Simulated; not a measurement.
**AlN: a line through an energy map**

One line of a two-coordinate grid on AlN (P6_3/mmc, No. 194; 4 atoms in the cell): amplitude of mode 10 (687 cm⁻¹) is varied, at amplitude of mode 4 (287 cm⁻¹) = −0.216 Å.

Program: an electronic-structure code. Level of theory: DFT LDA, scalar-relativistic, plane waves, PAW. These are calculated values, not measurements.

3 further runs of the same task are left out: 3 set aside as unsound or not needed.

**1. Starting point**

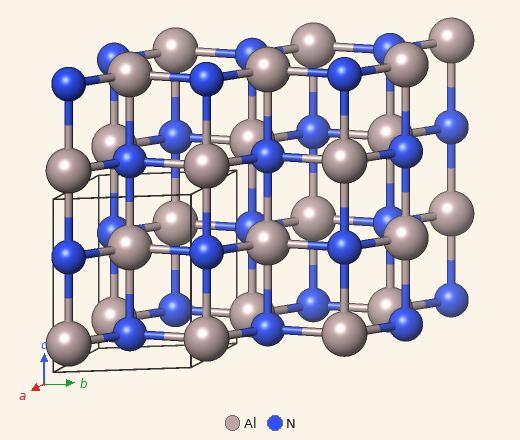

Start, viewed slightly off an axis; aluminium light grey, nitrogen blue. 2×3×2 cells are drawn.

As a file:

```
Al N
1.0
     3.27586    0.00000    0.00000
    -1.63793    2.83698    0.00000
     0.00000    0.00000    4.10069
Al N
2 2
Direct
  0.33333 0.66667 0.75000
  0.66667 0.33333 0.25000
  0.33333 0.66667 0.25000
  0.66667 0.33333 0.75000
```

It goes back to an entry of the Materials Project, which need not be the stable form.

It is the result of an earlier relaxation at this level (volume 9.53 Å³/atom; gap on the mesh: 3.62 eV).

**2. What is varied**

The energy is mapped over two normal modes frozen in (zone-centre modes of the cell shown).

The axes are (1) amplitude of mode 4 (287 cm⁻¹), largest displacement: 11 values from −0.216 Å; (2) amplitude of mode 10 (687 cm⁻¹), largest displacement: 11 values from −0.078 Å.

Nothing else is relaxed (the cell and all other modes fixed). Energies count from the relaxed high-symmetry cell. Points are written as (first, second).

The modes come from a phonon run on the reference cell, made beforehand.

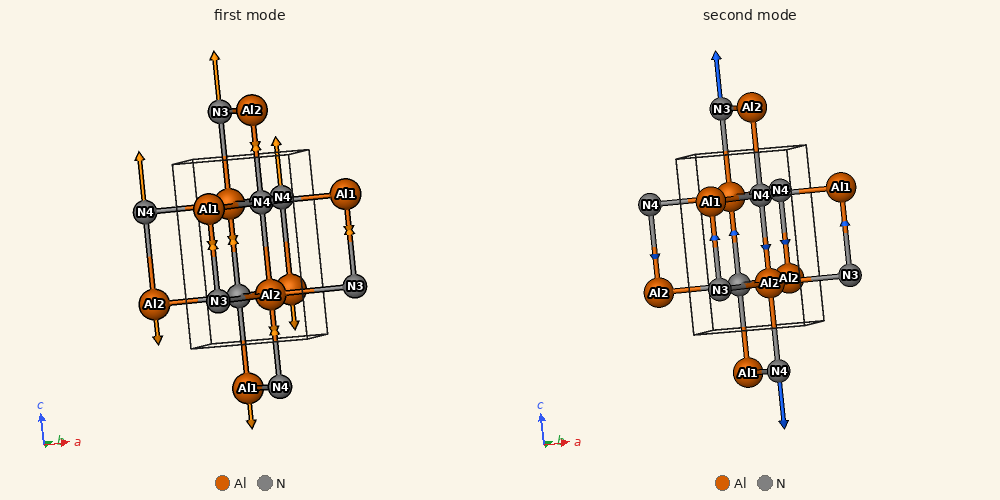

The reference structure; its two panels give the patterns of the first and the second mode as arrows.

The patterns, per unit of each coordinate (Å):

```
atom     x1     y1      z1     x2     y2      z2
 Al1  0.000  0.000  -0.519  0.000  0.000   0.046
 Al2  0.000  0.000  -0.519  0.000  0.000  -0.046
  N3  0.000  0.000   1.000  0.000  0.000   1.000
  N4  0.000  0.000   1.000  0.000  0.000  -1.000
```

**3. Point (−0.216 Å, −0.078 Å)**

The input, input.yaml:

```yaml
crystal:
  lattice:
    - [3.2758593918, 0.0, 0.0]
    - [-1.6379296959, 2.8369774526, 0.0]
    - [0.0, 0.0, 4.1006874222]
  atoms:
    - { symbol: Al, position: [0.3333333333, 0.6666666667, 0.7764639586] }
    - { symbol: Al, position: [0.6666666667, 0.3333333333, 0.2782257363] }
    - { symbol: "N", position: [0.3333333333, 0.6666666667, 0.1783047036] }
    - { symbol: "N", position: [0.6666666667, 0.3333333333, 0.7163471058] }
basis:
  ecutwfc: 520.0
kpoints:
  mp_grid: { grid: [9, 9, 6] }
hamiltonian:
  xc: lda
  pseudopotentials: { kind: paw, paw: { folder: soft_1 } }
scf:
  occupations: { method: gaussian, width: 0.05 }
output:
  forces: true
  stress: true
  eigenvalues: true
  write_density: true
  write_potential: true
  elf: true
  volumetric_format: npy
```

Launch:

```bash
> dft run input.yaml --threads 1 --pin off --max-ram 2048MiB --backend cpu --events-out ev --progress --plain --runs-dir out
```

Log, shortened:

```text
Warning: <dir> the record states the generating functional pbe (its physics header spells it `PBE`), which answers neither for hamiltonian.xc's functional nor for the lda family's — results may be inconsistent (PPs are generated against a specific XC)
[...]
Warning: RAYON_NUM_THREADS=1 ignored (pool sized by the plan → 1); use --threads N
[...]
Pseudopotentials: kind: paw
Pseudopotential: Al, paw, valence charge 3, recommended cutoff 420 eV (normal), <dir>
Pseudopotential: N, paw, valence charge 5, recommended cutoff 420 eV (normal), <dir>
Functional definition: SPW92
[...]
Crystal: 4 atoms, lattice volume = 38.110 Å³
Basis set: ecut = 520 eV, 1011 PW (Γ)
Bands: 12, of which v1, the nominal top of the filled ones, is band 8 counted from 1 (7 counted from 0)
Symmetry: 6 space group operations
Space group: P3m1 (ITA 156), of the structure as read, at distance tolerance 3.4e-5 Å
k-points: 62 of 486 (time reversal used)
[...]
SCF iter   1: F=—  HF=-1782.029660 eV  |F-HF|=—  |Δ(HF+E_count)|=         —  Δρ=1.52e-1  dr2=1.04e1  ethr=3.10e-3  ⟨swp⟩=5.7  Hψ=4713  notcnv=0
[...]
SCF iter   8: F=-1778.451939 eV  HF=-1778.451939 eV  |F-HF|=5.23e-10  |Δ(HF+E_count)|=   2.98e-8  Δρ=3.48e-6  dr2=1.95e-9  ethr=6.25e-10  ⟨swp⟩=8.2  Hψ=5096  notcnv=0
[...]
SCF converged after 8 iterations
Free energy (F): -1778.451939 eV
[...]
E sigma→0 (E₀):  -1778.451939 eV
Fermi energy:    10.574418 eV
[...]
--- Forces (eV/Å), atoms counted from 1 ---
  atom   1  Al    -0.00000000     0.00000000    -4.64147778
  atom   2  Al    -0.00000000    -0.00000000    -2.30512036
  atom   3  N      0.00000000    -0.00000000     6.88422431
  atom   4  N     -0.00000000     0.00000000     0.06233603
[...]
--- Stress (GPa, compression-positive) ---
       -6.102444      -0.000000       0.000000
       -0.000000      -6.102444       0.000000
        0.000000       0.000000      57.230732
  P = ⅓ Tr σ = 15.0086 GPa (150.086 kbar)
--- Band table (eV; the first three rows and the last of 62) ---
  k-point 0: bands = ["-7.8028", "-3.9385", "2.2323", "5.8088", "5.8088", "7.5427", "7.5427", "8.5485", "12.6003", "13.6697", "17.4546", "17.4546"]
[...]
```

Run time: 1.8 s. Hardware: 1 thread of AMD EPYC 9R45 (Zen 5), shared host; peak memory 0.38 GiB.

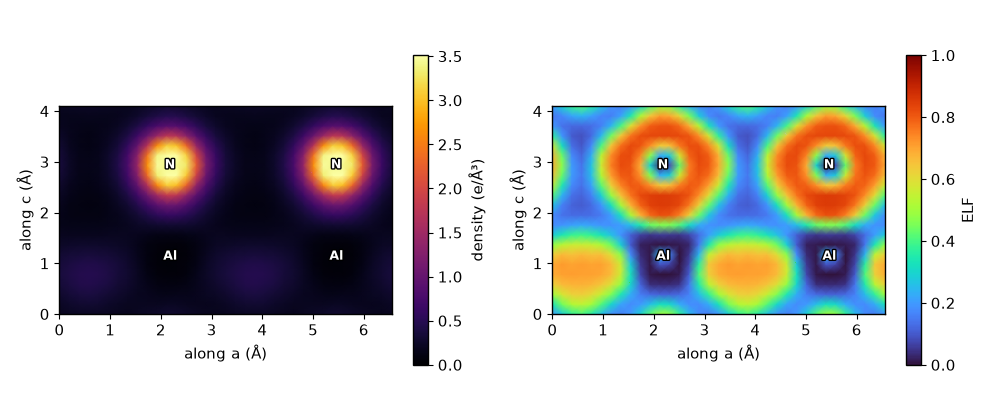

Density (left) and ELF (right) in a lattice plane of the grid's cell (edges 3.28 and 4.10 Å, at 0.333 of the third edge), which holds Al and N. Only atoms in the plane are labelled. Both are smooth fields of the valence electrons: close to the nuclei they are not physical.

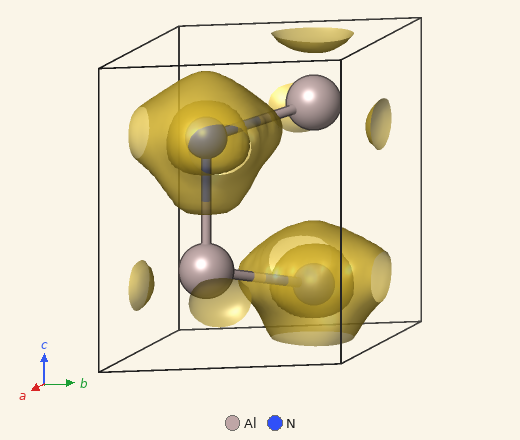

Surface of ELF = 0.77, drawn in one cell.

Outside the cores ELF peaks at 0.89 on the N–Al line, 0.7 Å from N; 0.83 in the shell around N, 0.6 Å from N.

That is 0.91 eV from the zero.

**4. The run at (−0.216 Å, −0.062 Å)**

The input, input.yaml:

```yaml
crystal:
  lattice:
    - [3.2758593918, 0.0, 0.0]
    - [-1.6379296959, 2.8369774526, 0.0]
    - [0.0, 0.0, 4.1006874222]
  atoms:
    - { symbol: Al, position: [0.3333333333, 0.6666666667, 0.7766401363] }
    - { symbol: Al, position: [0.6666666667, 0.3333333333, 0.2780495585] }
    - { symbol: "N", position: [0.3333333333, 0.6666666667, 0.1821089439] }
    - { symbol: "N", position: [0.6666666667, 0.3333333333, 0.7125428656] }
basis:
  ecutwfc: 520.0
kpoints:
  mp_grid: { grid: [9, 9, 6] }
hamiltonian:
  xc: lda
  pseudopotentials: { kind: paw, paw: { folder: soft_1 } }
scf:
  occupations: { method: gaussian, width: 0.05 }
output:
  forces: true
  stress: true
  eigenvalues: true
  write_density: true
  write_potential: true
  elf: true
  volumetric_format: npy
```

Launch:

```bash
> dft run input.yaml --threads 1 --pin off --max-ram 2048MiB --backend cpu --events-out ev --progress --plain --runs-dir out
```

Log, shortened:

```text
[...]
SCF converged after 8 iterations
Free energy (F): -1778.546006 eV
[...]
E sigma→0 (E₀):  -1778.546006 eV
Fermi energy:    10.599923 eV
[...]
--- Forces (eV/Å), atoms counted from 1 ---
  atom   1  Al    -0.00000000     0.00000000    -4.25560780
  atom   2  Al    -0.00000000    -0.00000000    -2.41376389
  atom   3  N      0.00000000     0.00000000     6.05177876
  atom   4  N      0.00000000     0.00000000     0.61755277
[...]
--- Stress (GPa, compression-positive) ---
       -6.337002      -0.000000       0.000000
       -0.000000      -6.337002       0.000000
        0.000000       0.000000      55.800850
  P = ⅓ Tr σ = 14.3756 GPa (143.756 kbar)
--- Band table (eV; the first three rows and the last of 62) ---
  k-point 0: bands = ["-7.7972", "-3.9501", "2.2313", "5.8148", "5.8148", "7.5328", "7.5328", "8.5764", "12.6234", "13.6235", "17.4502", "17.4502"]
[...]
```

It took 1.8 s on 1 thread of AMD EPYC 9R45 (Zen 5), shared host; peak memory 0.39 GiB.

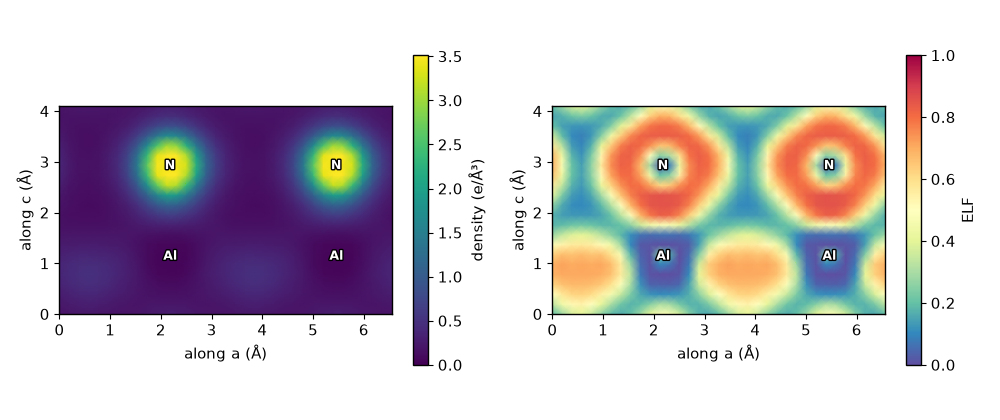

Density (left) and ELF (right) in a lattice plane of the grid's cell (edges 3.28 and 4.10 Å, at 0.333 of the third edge), which holds Al and N. Only atoms in the plane are labelled. Both are smooth fields of the valence electrons: close to the nuclei they are not physical.

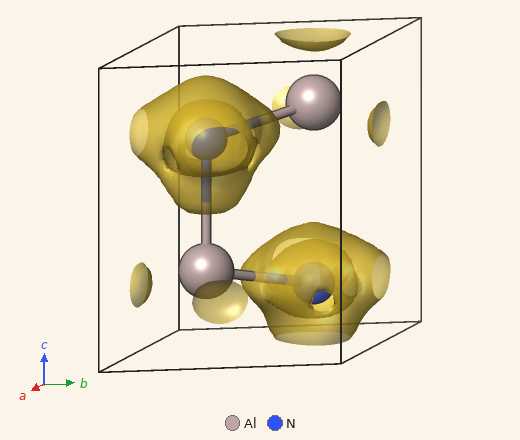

Surface of ELF = 0.79, drawn in one cell.

Maxima of ELF outside the ion cores: 0.89 on the N–Al line, 0.8 Å from N; 0.85 in the shell around N, 0.8 Å from N.

That is 0.81 eV from the zero.

**5. The run at (−0.216 Å, −0.047 Å)**

The input, input.yaml:

```yaml
crystal:
  lattice:
    - [3.2758593918, 0.0, 0.0]
    - [-1.6379296959, 2.8369774526, 0.0]
    - [0.0, 0.0, 4.1006874222]
  atoms:
    - { symbol: Al, position: [0.3333333333, 0.6666666667, 0.7768163141] }
    - { symbol: Al, position: [0.6666666667, 0.3333333333, 0.2778733808] }
    - { symbol: "N", position: [0.3333333333, 0.6666666667, 0.1859131841] }
    - { symbol: "N", position: [0.6666666667, 0.3333333333, 0.7087386254] }
basis:
  ecutwfc: 520.0
kpoints:
  mp_grid: { grid: [9, 9, 6] }
hamiltonian:
  xc: lda
  pseudopotentials: { kind: paw, paw: { folder: soft_1 } }
scf:
  occupations: { method: gaussian, width: 0.05 }
output:
  forces: true
  stress: true
  eigenvalues: true
```

Launch:

```bash
> dft run input.yaml --threads 1 --pin off --max-ram 2048MiB --backend cpu --events-out ev --progress --plain --runs-dir out
```

Log, shortened:

```text
[...]
SCF converged after 8 iterations
Free energy (F): -1778.618902 eV
[...]
E sigma→0 (E₀):  -1778.618902 eV
Fermi energy:    10.620395 eV
[...]
--- Forces (eV/Å), atoms counted from 1 ---
  atom   1  Al    -0.00000000     0.00000000    -3.91004920
  atom   2  Al    -0.00000000    -0.00000000    -2.54452857
  atom   3  N      0.00000000    -0.00000000     5.25836179
  atom   4  N      0.00000000     0.00000000     1.19620815
[...]
--- Stress (GPa, compression-positive) ---
       -6.519690      -0.000000       0.000000
       -0.000000      -6.519690       0.000000
        0.000000       0.000000      54.692342
  P = ⅓ Tr σ = 13.8843 GPa (138.843 kbar)
--- Band table (eV; the first three rows and the last of 62) ---
  k-point 0: bands = ["-7.7929", "-3.9591", "2.2306", "5.8195", "5.8195", "7.5251", "7.5251", "8.5984", "12.6424", "13.5861", "17.4468", "17.4468"]
[...]
```

Run time: 1.5 s. Hardware: 1 thread of AMD EPYC 9R45 (Zen 5), shared host; peak memory 0.38 GiB.

On the map this point reads 0.74 eV.

**6. Point (−0.216 Å, −0.031 Å)**

The input, input.yaml:

```yaml
crystal:
  lattice:
    - [3.2758593918, 0.0, 0.0]
    - [-1.6379296959, 2.8369774526, 0.0]
    - [0.0, 0.0, 4.1006874222]
  atoms:
    - { symbol: Al, position: [0.3333333333, 0.6666666667, 0.7769924919] }
    - { symbol: Al, position: [0.6666666667, 0.3333333333, 0.277697203] }
    - { symbol: "N", position: [0.3333333333, 0.6666666667, 0.1897174243] }
    - { symbol: "N", position: [0.6666666667, 0.3333333333, 0.7049343851] }
basis:
  ecutwfc: 520.0
kpoints:
  mp_grid: { grid: [9, 9, 6] }
hamiltonian:
  xc: lda
  pseudopotentials: { kind: paw, paw: { folder: soft_1 } }
scf:
  occupations: { method: gaussian, width: 0.05 }
output:
  forces: true
  stress: true
  eigenvalues: true
  write_density: true
  write_potential: true
  elf: true
  volumetric_format: npy
```

Launch:

```bash
> dft run input.yaml --threads 1 --pin off --max-ram 2048MiB --backend cpu --events-out ev --progress --plain --runs-dir out
```

Log, shortened:

```text
[...]
SCF converged after 8 iterations
Free energy (F): -1778.670828 eV
[...]
E sigma→0 (E₀):  -1778.670828 eV
Fermi energy:    10.635404 eV
[...]
--- Forces (eV/Å), atoms counted from 1 ---
  atom   1  Al    -0.00000000     0.00000000    -3.60217891
  atom   2  Al    -0.00000000    -0.00000000    -2.69939695
  atom   3  N      0.00000000    -0.00000000     4.50157718
  atom   4  N      0.00000000     0.00000000     1.79996641
[...]
--- Stress (GPa, compression-positive) ---
       -6.650302      -0.000000       0.000000
       -0.000000      -6.650302       0.000000
        0.000000       0.000000      53.902246
  P = ⅓ Tr σ = 13.5339 GPa (135.339 kbar)
--- Band table (eV; the first three rows and the last of 62) ---
  k-point 0: bands = ["-7.7899", "-3.9656", "2.2301", "5.8228", "5.8228", "7.5196", "7.5196", "8.6141", "12.6567", "13.5586", "17.4443", "17.4443"]
[...]
```

Wall time 1.8 s (1 thread of AMD EPYC 9R45 (Zen 5), shared host); peak memory 0.38 GiB.

On the map this point reads 0.69 eV.

**7. Point (−0.216 Å, −0.016 Å)**

The input, input.yaml:

```yaml
crystal:
  lattice:
    - [3.2758593918, 0.0, 0.0]
    - [-1.6379296959, 2.8369774526, 0.0]
    - [0.0, 0.0, 4.1006874222]
  atoms:
    - { symbol: Al, position: [0.3333333333, 0.6666666667, 0.7771686697] }
    - { symbol: Al, position: [0.6666666667, 0.3333333333, 0.2775210252] }
    - { symbol: "N", position: [0.3333333333, 0.6666666667, 0.1935216645] }
    - { symbol: "N", position: [0.6666666667, 0.3333333333, 0.7011301449] }
basis:
  ecutwfc: 520.0
kpoints:
  mp_grid: { grid: [9, 9, 6] }
hamiltonian:
  xc: lda
  pseudopotentials: { kind: paw, paw: { folder: soft_1 } }
scf:
  occupations: { method: gaussian, width: 0.05 }
output:
  forces: true
  stress: true
  eigenvalues: true
```

Launch:

```bash
> dft run input.yaml --threads 1 --pin off --max-ram 2048MiB --backend cpu --events-out ev --progress --plain --runs-dir out
```

Log, shortened:

```text
Warning: <dir> the record states the generating functional pbe (its physics header spells it `PBE`), which answers neither for hamiltonian.xc's functional nor for the lda family's — results may be inconsistent (PPs are generated against a specific XC)
[...]
Warning: RAYON_NUM_THREADS=1 ignored (pool sized by the plan → 1); use --threads N
[...]
Pseudopotentials: kind: paw
Pseudopotential: Al, paw, valence charge 3, recommended cutoff 420 eV (normal), <dir>
Pseudopotential: N, paw, valence charge 5, recommended cutoff 420 eV (normal), <dir>
Functional definition: SPW92
[...]
Crystal: 4 atoms, lattice volume = 38.110 Å³
Basis set: ecut = 520 eV, 1011 PW (Γ)
Bands: 12, of which v1, the nominal top of the filled ones, is band 8 counted from 1 (7 counted from 0)
Symmetry: 6 space group operations
Space group: P3m1 (ITA 156), of the structure as read, at distance tolerance 3.4e-5 Å
k-points: 62 of 486 (time reversal used)
[...]
the search or the solves at the SCF's close seem to have found levels that the self-consistency loop had missed (the run counts 1). By its estimate they hold under 1e-12 electrons; where the run keeps them, the occupations were computed again with them
[...]
SCF converged after 8 iterations
Free energy (F): -1778.701926 eV
[...]
E sigma→0 (E₀):  -1778.701926 eV
Fermi energy:    10.644596 eV
[...]
--- Forces (eV/Å), atoms counted from 1 ---
  atom   1  Al    -0.00000000     0.00000000    -3.32943631
  atom   2  Al    -0.00000000    -0.00000000    -2.88051358
  atom   3  N      0.00000000    -0.00000000     3.77942313
  atom   4  N      0.00000000     0.00000000     2.43045448
[...]
--- Stress (GPa, compression-positive) ---
       -6.728584      -0.000000       0.000000
       -0.000000      -6.728584       0.000000
        0.000000       0.000000      53.428917
  P = ⅓ Tr σ = 13.3239 GPa (133.239 kbar)
--- Band table (eV; the first three rows and the last of 62) ---
  k-point 0: bands = ["-7.7881", "-3.9694", "2.2298", "5.8248", "5.8248", "7.5163", "7.5163", "8.6236", "12.6656", "13.5417", "17.4429", "17.4429"]
[...]
```

Run time: 1.7 s. Hardware: 1 thread of AMD EPYC 9R45 (Zen 5), shared host; peak memory 0.39 GiB.

Energy on the map's scale: 0.66 eV.

**8. Grid point (−0.216 Å, 0.000 Å)**

The input, input.yaml:

```yaml
crystal:
  lattice:
    - [3.2758593918, 0.0, 0.0]
    - [-1.6379296959, 2.8369774526, 0.0]
    - [0.0, 0.0, 4.1006874222]
  atoms:
    - { symbol: Al, position: [0.3333333333, 0.6666666667, 0.7773448474] }
    - { symbol: Al, position: [0.6666666667, 0.3333333333, 0.2773448474] }
    - { symbol: "N", position: [0.3333333333, 0.6666666667, 0.1973259047] }
    - { symbol: "N", position: [0.6666666667, 0.3333333333, 0.6973259047] }
basis:
  ecutwfc: 520.0
kpoints:
  mp_grid: { grid: [9, 9, 6] }
hamiltonian:
  xc: lda
  pseudopotentials: { kind: paw, paw: { folder: soft_1 } }
scf:
  occupations: { method: gaussian, width: 0.05 }
output:
  forces: true
  stress: true
  eigenvalues: true
```

Launch:

```bash
> dft run input.yaml --threads 1 --pin off --max-ram 2048MiB --backend cpu --events-out ev --progress --plain --runs-dir out
```

Log, shortened:

```text
Warning: <dir> the record states the generating functional pbe (its physics header spells it `PBE`), which answers neither for hamiltonian.xc's functional nor for the lda family's — results may be inconsistent (PPs are generated against a specific XC)
[...]
Warning: RAYON_NUM_THREADS=1 ignored (pool sized by the plan → 1); use --threads N
[...]
Pseudopotentials: kind: paw
Pseudopotential: Al, paw, valence charge 3, recommended cutoff 420 eV (normal), <dir>
Pseudopotential: N, paw, valence charge 5, recommended cutoff 420 eV (normal), <dir>
Functional definition: SPW92
[...]
Crystal: 4 atoms, lattice volume = 38.110 Å³
Basis set: ecut = 520 eV, 1011 PW (Γ)
Bands: 12, of which v1, the nominal top of the filled ones, is band 8 counted from 1 (7 counted from 0)
Symmetry: 12 space group operations
Space group: P63mc (ITA 186), of the structure as read, at distance tolerance 3.4e-5 Å
k-points: 48 of 486 (time reversal used)
[...]
SCF iter   1: F=—  HF=-1782.227133 eV  |F-HF|=—  |Δ(HF+E_count)|=         —  Δρ=1.50e-1  dr2=1.01e1  ethr=3.10e-3  ⟨swp⟩=5.6  Hψ=3635  notcnv=0
[...]
SCF iter   7: F=-1778.712283 eV  HF=-1778.712283 eV  |F-HF|=1.73e-9  |Δ(HF+E_count)|=   1.70e-7  Δρ=4.21e-6  dr2=3.85e-9  ethr=6.25e-10  ⟨swp⟩=5.0  Hψ=2828  notcnv=0
[...]
SCF converged after 7 iterations
Free energy (F): -1778.712283 eV
[...]
E sigma→0 (E₀):  -1778.712283 eV
Fermi energy:    10.647701 eV
[...]
--- Forces (eV/Å), atoms counted from 1 ---
  atom   1  Al     0.00000000     0.00000000    -3.08971548
  atom   2  Al     0.00000000    -0.00000000    -3.08971548
  atom   3  N     -0.00000000    -0.00000000     3.08966564
  atom   4  N     -0.00000000     0.00000000     3.08966564
[...]
--- Stress (GPa, compression-positive) ---
       -6.754674       0.000000      -0.000000
        0.000000      -6.754674       0.000000
       -0.000000       0.000000      53.271472
  P = ⅓ Tr σ = 13.2540 GPa (132.540 kbar)
--- Band table (eV; the first three rows and the last of 48) ---
  k-point 0: bands = ["-7.7875", "-3.9707", "2.2297", "5.8254", "5.8254", "7.5152", "7.5152", "8.6268", "12.6686", "13.5361", "17.4424", "17.4424"]
[...]
```

Run time: 1 s. Hardware: 1 thread of AMD EPYC 9R45 (Zen 5), shared host; peak memory 0.37 GiB.

On the map this point reads 0.65 eV.

**9. The line in numbers**

| amplitude of mode 10 (687 cm⁻¹), largest displacement (Å) | step | energy (eV) | slope (eV per Å) | pressure (GPa) | band gap on the k-mesh (eV) | largest force on an atom (eV/Å) |
| --- | --- | --- | --- | --- | --- | --- |
| −0.078 | 3 | 0.91 | −6.7 | 15.01 | 4.052 | 6.88 |
| −0.062 | 4 | 0.81 | −5.3 | 14.38 | 4.047 | 6.05 |
| −0.047 | 5 | 0.74 | −4.0 | 13.88 | 4.044 | 5.26 |
| −0.031 | 6 | 0.69 | −2.7 | 13.53 | 4.043 | 4.50 |
| −0.016 | 7 | 0.66 | −1.3 | 13.32 | 4.042 | 3.78 |
| 0.000 | 8 | 0.65 | 0.0 | 13.25 | 4.042 | 3.09 |
| 0.016 | – | 0.66 | 1.3 | 13.32 | 4.042 | 3.78 |
| 0.031 | – | 0.69 | 2.7 | 13.53 | 4.043 | 4.50 |
| 0.047 | – | 0.74 | 4.0 | 13.88 | 4.044 | 5.26 |
| 0.062 | – | 0.81 | 5.3 | 14.38 | 4.047 | 6.05 |
| 0.078 | – | 0.91 | 6.7 | 15.01 | 4.052 | 6.88 |

Energies count from the relaxed high-symmetry cell. Rows without a step come from runs not printed here or follow by symmetry. Slopes come from the forces (and the stress, where the cell changes), not from differences of energies.

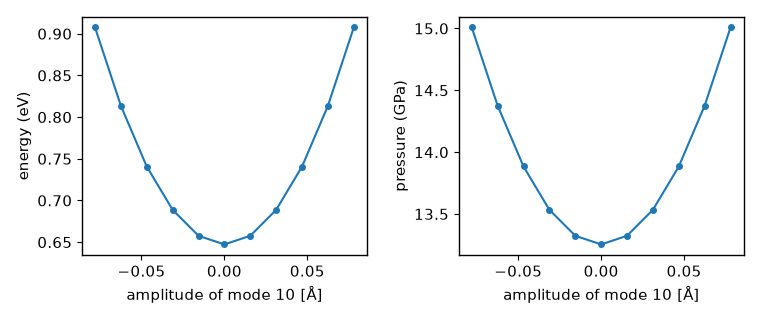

Energy and pressure along the line.

In words: Along the line the energy is lowest at 0.000 Å, 0.65 eV from the zero. Energies and slopes round the minimum, fitted together, put the minimum at 0.0000 Å, with a curvature of about 85 eV per Å². The highest point computed, at −0.078 Å, lies 0.26 eV above the lowest. This is one cut through a surface in two coordinates; the map's lowest point lies off it. With the other coordinates free, the energies away from the reference would be the same or lower.

The gaps are Kohn-Sham values of a semilocal functional, not quasiparticle or optical gaps. Such gaps usually fall short of the measured ones.
